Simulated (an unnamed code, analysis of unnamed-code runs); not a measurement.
# Charge state +1 of Al_i (7-fold void) in Al2ZnS4 (Fd-3m), part 2 of 2

Aim: the structure, spin and electronic states of Al_i (7-fold void) in Al2ZnS4 (Fd-3m) with charge +1. The model is a cell of 56 host atoms with 1 Al put in.

unnamed code; plane-wave PAW DFT, PBEsol; relaxation and single points of a defect supercell at fixed charge in a uniform background.

So far: Starting point; Relaxation, PBEsol.

## (2) Relaxation, PBEsol (continued)

Level of this step: plane-wave PAW DFT, PBEsol; relaxation of all atoms of a defect supercell at fixed charge in a uniform background; PAW set soft_1 (unnamed code).

The steps of the relaxation:

```tsv
step	energy less that of the first step (eV)	largest force component (eV/Å)
1	0.0000	3.9133
2	-2.6185	1.7923
3	-3.5113	0.4867
4	-3.6656	0.3150
5	-3.7212	0.4186
6	-3.7675	0.3841
7	-3.8400	0.4027
8	-3.9474	0.2980
9	-4.0117	0.3407
10	-4.0492	0.4212
11	-4.0938	0.6323
12	-4.1422	0.0875
13	-4.1466	0.1435
14	-4.1655	0.0674
15	-4.1450	0.2292
16	-4.1688	0.0331
17	-4.1697	0.0041
18	-4.1697	0.0041
19	-4.1697	0.0142
20	-4.1698	0.0051
```

Relaxation steps 15, 19 were tried and not accepted.

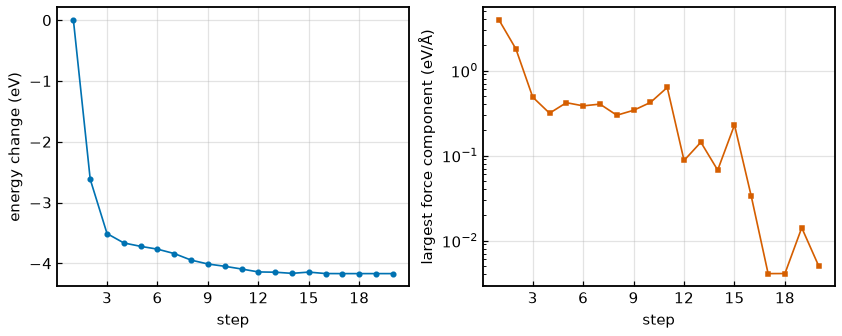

Energy and largest force along the relaxation.

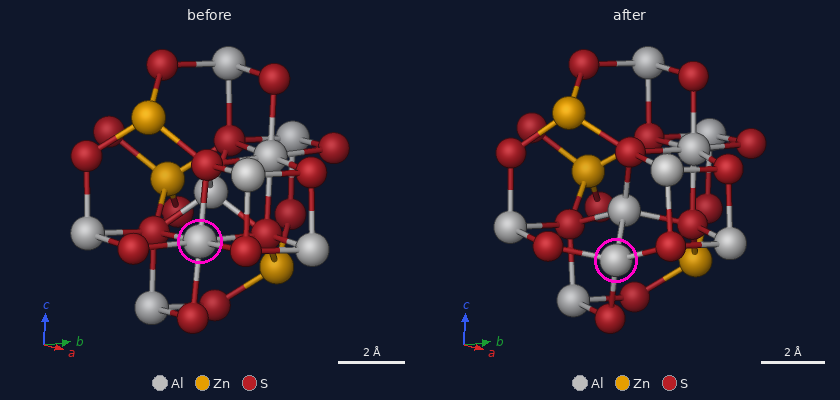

Before and after: the atoms that start within 5 Å of the centre. Al11, which moves most, is ringed if it is among them.

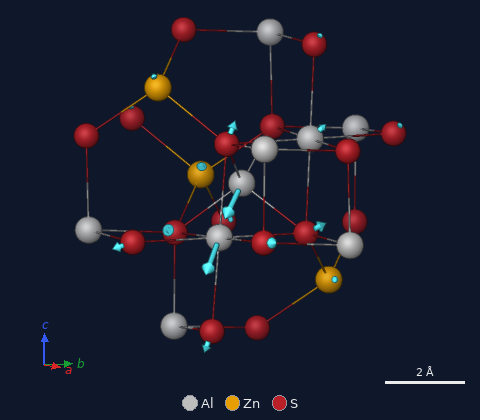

Displacements in the relaxation from the typed sites near the centre, exaggerated, the mean shift taken out; the longest in the cell stands for 1.14 Å.

The atoms that moved most (Å, from the sites as typed, ahead of the random displacement, the mean shift of all atoms taken out):

```tsv
atom	dx	dy	dz	length
Al11	0.740	-0.614	-0.614	1.141
Al57	0.551	-0.586	-0.586	0.995
S25	-0.364	0.016	0.017	0.365
S47	-0.022	0.128	0.311	0.337
S43	-0.022	0.311	0.128	0.337
S39	0.316	0.027	0.027	0.319
S55	-0.025	-0.085	-0.266	0.280
S52	-0.025	-0.266	-0.085	0.280
```

The largest force component ends at 0.0051 eV/Å, within the tolerance of 0.01 eV/Å. The energy fell by 4.17 eV, counted from the randomly displaced start.

Neighbours of Al57 at the end:

```tsv
atom	distance (Å)
S25	2.233
S43	2.269
S47	2.269
Al11	2.364
Al15	2.945
S33	3.188
Zn17	3.293
S52	3.498
S55	3.498
```

## (3) Single point on the relaxed structure

The relaxed structure is kept and the sampling changed to a 2×2×2 shifted mesh. This run also reports how far each state near the gap is spread.

The sampling is now a 2×2×2 shifted mesh.

Contents of qp1.point/input.yaml:

```yaml
crystal:
  checkpoint: "../qp1.relax_smeared.run"
  host: checkpoint
total_charge: 1
basis:
  ecutwfc: 420
  xc_grid: 2
hamiltonian:
  xc: pbesol
  pseudopotentials: { kind: paw, paw: { folder: soft_1 }, xc_functional: pbe }
kpoints:
  mp_grid: { grid: [2, 2, 2], shift: [0.5, 0.5, 0.5] }
scf:
  occupations: { method: fermi_dirac, width: 0.01 }
  max_iter: 80
output:
  forces: true
  eigenvalues: true
  charged_corrections:
    epsilon: 6.54
    static_epsilon: 11.03
    defect_position: [0.490625, 0.25, 0.25]
  eigenstates: { localisation: true }
  populations: true
  band_densities: [{ bands: [v1, v1] }, { bands: [c1, c1] }]
  write_density: true
  write_potential: true
  volumetric_format: npy
checkpoint:
  read: "../qp1.relax_smeared.run"
  write: "../qp1.point.run"
  compress: false
  write_wavefunctions: false
  write_every: 100000
```

Run with:

```console
$ dft run input.yaml --threads 4 --pin off --max-ram 7536MiB --backend cpu --events-out ev --progress --plain --runs-dir out
```

Numbers of over 12 decimals in the logs are rounded to 6 here.

Output:

```text
[...]
crystal.checkpoint: the structure is that of <dir>, a `relax` run, at its step 20: its result, under pbesol at a charge of 1 e; 57 atoms read, 0 with a starting moment; crystal.structure_sha256 for this input is
[...]
Crystal: 57 atoms, lattice volume = 992.076 Å³
Basis set: ecut = 420 eV, 19381 PW (Γ), exchange–correlation on 144×144×144 points (8 copies of the dense FFT grid, shifted against one another)
Bands: 226, of which v1, the nominal top of the filled ones, is band 169 counted from 1 (168 counted from 0)
Symmetry: 1 space group operations
[...]
k-points: 4 of 8 (time reversal used)
[...]
Stability of the state it starts from, as read at its close in the unpolarized treatment: not read negative (Ritz values of 1 − χ₀K, real part plus size of imaginary part, from 1.1 to 1.3, by its mixing steps under no symmetry)
[...]
iter 1 solved again at ethr=4.95e-5 eV; its pass at ethr=3.10e-3 eV (dr2=1.67e-1 eV) is discarded
[...]
SCF iter   9: F=-63546.069602 eV  HF=-63546.069602 eV  |F-HF|=1.24e-8  |Δ(HF+E_count)|=   8.67e-8  Δρ=1.57e-6  dr2=2.37e-8  ethr=2.96e-11  ⟨swp⟩=10.0  Hψ=6556  notcnv=0
SCF 1 converged in 9 iterations: F = -63546.069602 eV  dr2 = 2.37e-8
[...]
SCF converged after 9 iterations
Free energy (F): -63546.069602 eV
[...]
Internal energy: -63546.069602 eV  (E = F + TS)
E sigma→0 (E₀):  -63546.069602 eV
Fermi energy:    8.508402 eV
[...]
--- Forces (eV/Å), atoms counted from 1 ---
  atom   1  Al     0.01522550    -0.01368881    -0.00425460
  atom   2  Al     0.08027167     0.08721570    -0.01165074
  [... 8 atoms left out ...]
  atom  11  Al    -0.27559074     0.23474600     0.23613527
  [... 3 atoms left out ...]
  atom  15  Al     0.00262816    -0.06906812    -0.06982613
  [... 1 atom left out ...]
  atom  17  Zn     0.05637737     0.00398817     0.00422412
  [... 5 atoms left out ...]
  atom  23  Zn     0.01152792    -0.00051529    -0.07008806
  atom  24  Zn     0.01134780    -0.07093113    -0.00138378
  atom  25  S     -0.08661106    -0.02765480    -0.02860540
  [... 7 atoms left out ...]
  atom  33  S     -0.05699372     0.01782318     0.01784115
  [... 9 atoms left out ...]
  atom  43  S      0.02552651     0.08746357     0.02107650
  [... 3 atoms left out ...]
  atom  47  S      0.02583180     0.02084760     0.08727318
  [... 9 atoms left out ...]
  atom  57  Al     0.27721255    -0.23645469    -0.23631506
  max |Σ_I F_I| component: 6.29e-6 eV/Å
--- Charged-cell corrections in eV (Makov–Payne, q = +1.000 e, ε = 6.540 of the electrons, 11.030 with the ions) ---
[...]
E_corr1          = +0.313185  (monopole, q²α_M/2εL)
  F Makov-Payne    = n/a  (the rows are of the electrons' constant alone; dft place-levels tells what screens the charge)
[...]
--- Band table (eV) ---
[...]
[... further k-points left out ...]
--- Löwdin populations: 57 sites ---
  site symbol       q [e]
     0     Al      2.5523
     1     Al      2.5478
  [... 8 atoms left out ...]
    10     Al      2.7344
  [... 3 atoms left out ...]
    14     Al      2.5276
  [... 1 atom left out ...]
    16     Zn     10.6784
  [... 5 atoms left out ...]
    22     Zn     10.6799
    23     Zn     10.6799
    24      S      6.3827
  [... 7 atoms left out ...]
    32      S      6.4308
  [... 9 atoms left out ...]
    42      S      6.4075
  [... 3 atoms left out ...]
    46      S      6.4075
  [... 9 atoms left out ...]
    56     Al      2.7344
  spilling = 0.010271 (of n_electrons = 338.000000)
--- Band densities, each state counted as filled ---
  window                                       electrons  max residual (eV)  cut levels
  bands: [v1, v1]                               2.000000             3.5e-9           0
  bands: [c1, c1]                               2.000000             2.2e-4           0
```

The job ended after 83 s (4 threads of Arm Neoverse V2, shared host; peak memory 4 GiB).

In the SCF lines HF is the Harris–Foulkes energy and dr2 the Hartree energy of the density residual, in eV; the loop may stop once dr2 is under the threshold and the program's other checks hold. Hψ counts applications of the Hamiltonian.

Under PBEsol at a 2×2×2 shifted mesh the largest force component on this structure is 0.28 eV/Å, so it isn't at rest in these settings.

From eigenstates.tsv, first k-point; energies on the run's zero. The participation number counts the atoms that a state is spread over, of 57; bands count from 0.

```tsv
spin	band	energy (eV)	occupation	participation	largest share on	share
both	163	6.095	2.00	35.6	S32	0.05
both	164	6.130	2.00	36.5	S29	0.05
both	165	6.131	2.00	38.2	S32	0.05
both	166	6.217	2.00	40.3	S31	0.04
both	167	6.278	2.00	43.3	S26	0.03
both	168	8.045	2.00	8.0	Al11	0.23
both	169	9.202	0.00	45.8	Al15	0.05
both	170	9.249	0.00	42.1	Al3	0.04
both	171	9.423	0.00	48.6	Al12	0.04
both	172	9.969	0.00	45.0	Zn18	0.05
both	173	9.995	0.00	42.0	Al15	0.05
```

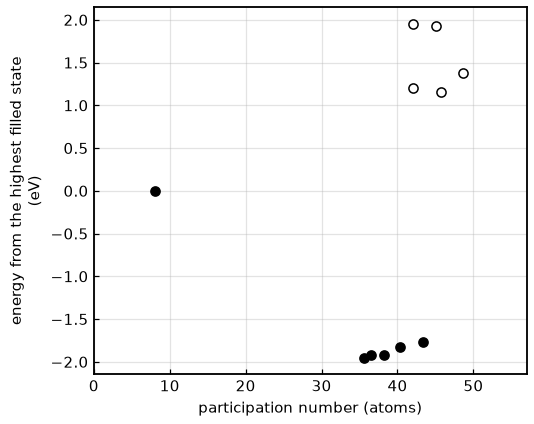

States next to the filling edge at the first k-point: energy against spread. Filled marks are occupied, open marks empty.

Under PBEsol at the first k-point of a 2×2×2 shifted mesh, the highest filled state is spread over 8 of 57 atoms, and the lowest empty one, 1.16 eV above it, is spread over 46 of 57 atoms.

Valence electrons by atom (Löwdin), nearest atoms first, with the excess over far atoms of the same element, which can also hold differences between inequivalent host sites (the log counts sites from 0):

```tsv
atom	distance from the centre (Å)	electrons	excess
Al57	0.99	2.734	0.180
S33	2.20	6.431	0.007
S43	2.27	6.408	-0.016
S47	2.28	6.407	-0.016
S25	2.35	6.383	-0.041
Al15	2.43	2.528	-0.027
Zn17	2.60	10.678	-0.005
Al11	3.35	2.734	0.180
```

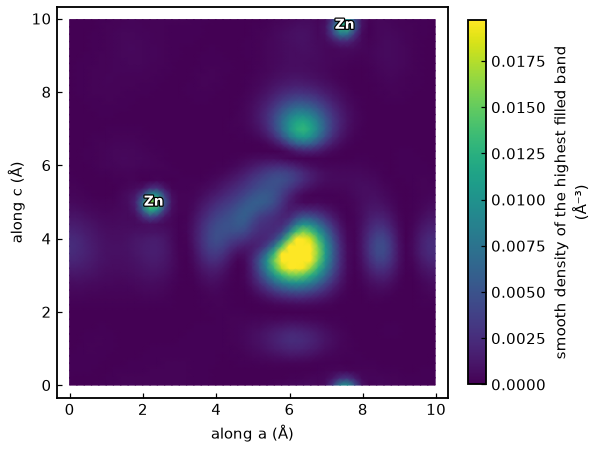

Smooth density of the highest filled band in the ac plane at fractional y = 0.250, through the centre, with atoms of Zn within 0.45 Å of it.

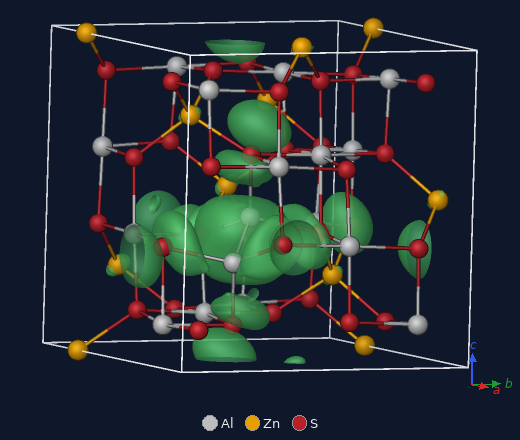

Surface of smooth density of the highest filled band = 0.0065 Å⁻³, which holds about 70 % of the integral of its size.

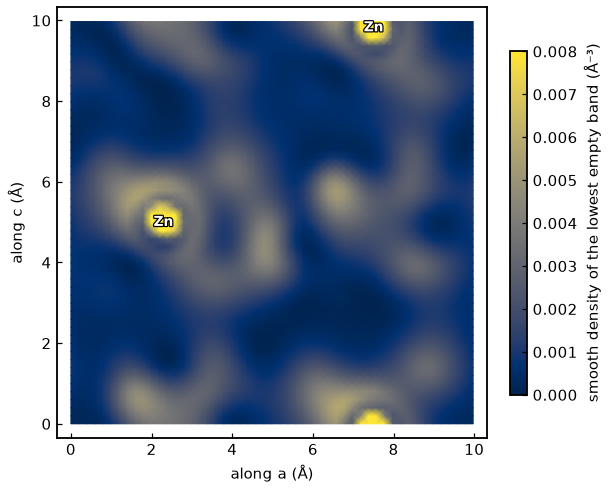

Smooth density of the lowest empty band in the ac plane at fractional y = 0.250, through the centre, with atoms of Zn within 0.45 Å of it.

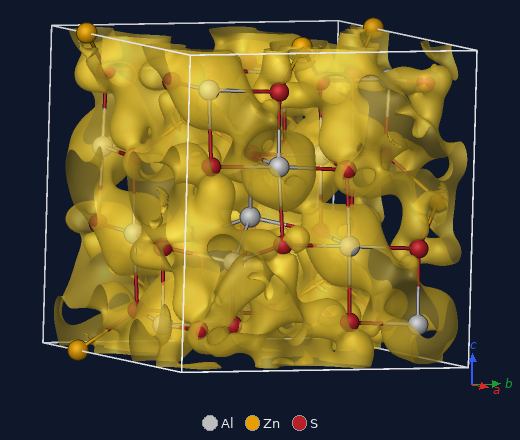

Surface of smooth density of the lowest empty band = 0.0022 Å⁻³, which holds about 70 % of the integral of its size.

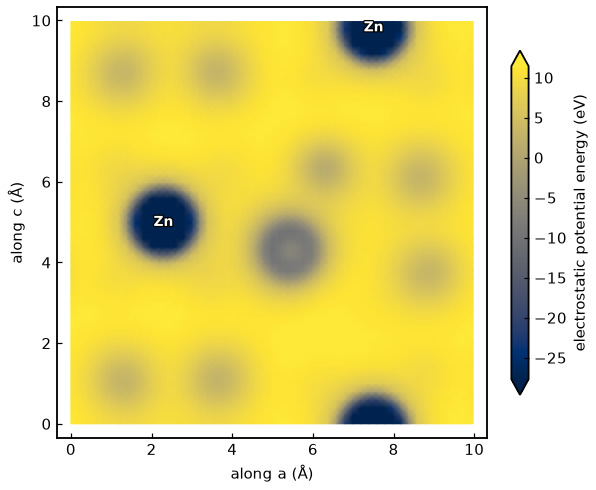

Electrostatic potential energy in the ac plane at fractional y = 0.250, through the centre, with atoms of Zn within 0.45 Å of it. With pseudopotentials it is smooth inside the atoms' cores, unlike the true potential.

From the caveats of place-levels on the PBEsol run of this state at a 2×2×2 shifted mesh, each cut to its opening words:

- charge +1: it parts from the run at its places by a charge that spreads by about 4.3 Å along one vector (1.7 Å or more is wide), by its potential at epsilon 6.54, taken [...]
- charge +1: the host's ions (past the first shell or, of a walk that freed a part, those that it held) aren't shown at rest: they stand up to 0.334 Å off their sites, 4.20 [...]
- charge +1: its displacements don't fall off away from the defect: farther atoms stand 0.095 Å off the host's places

## (4) What came out

```json
{
 "charge": "+1",
 "total moment": "none, the run has no spin polarisation",
 "energy gained in the first finished relaxation of this state as set up": "4.17 eV, from the start as set up",
 "largest displacement from the places given at the start": "1.14 Å",
 "neighbours of Al57": "S 2.23, S 2.27, S 2.27, Al 2.36, Al 2.94, S 3.19 Å",
 "highest filled state at the first k-point": "spread over 8 of 57 atoms",
 "lowest empty state at the first k-point": "1.16 eV above it, spread over 46 of 57 atoms"
}
```

In words: At charge +1 the cell relaxes by 4.17 eV from its start (a figure that depends in part on that start) in its first finished relaxation; after the last one (PBEsol) atoms stand up to 1.14 Å from the places given at the start; at the first k-point the highest filled state is spread over 8 of 57 atoms and the lowest empty one lies 1.16 eV above it. place-levels (PBEsol) holds charge +1 at 0 μB (lowest) and 2 μB (0.83 eV over the lowest), and puts (+2/+1) at 1.27 eV above the valence top, with a gap of 2.37 eV. The energy fell by 4.170 eV from the randomly displaced start; against the sites as typed, Al11 ends farthest off, by 1.14 Å, once the mean shift is taken out. Al57 ends 0.99 Å from where it was put, so the defect's name tells the start alone. Against a neutral run at the same places, place-levels reads the difference in charge as wide (4.27 Å where it is widest against the cell, wide from 1.73 Å); the carrier so read can be that of either run. Keep in mind: PBEsol makes the gap too small and tends to spread out bound carriers; force components of up to 0.28 eV/Å remain in a run at the final settings.

[Logs are printed without paths, hosts, clocks, repeated set-up lines and the standing remarks that a program may print on its own settings, such as how far it seeks lower states.]

[Hosts, paths, dates, database ids (printed as entryN), source tags and the programs' standing remarks are cut or masked in the printed files.]

[A defect's name tells the site on which it was built; relaxed atoms can leave that site.]

[For some hosts the program warned that the k-mesh of the response run may be too coarse for force constants and the static dielectric constant; such warnings are not shown here.]
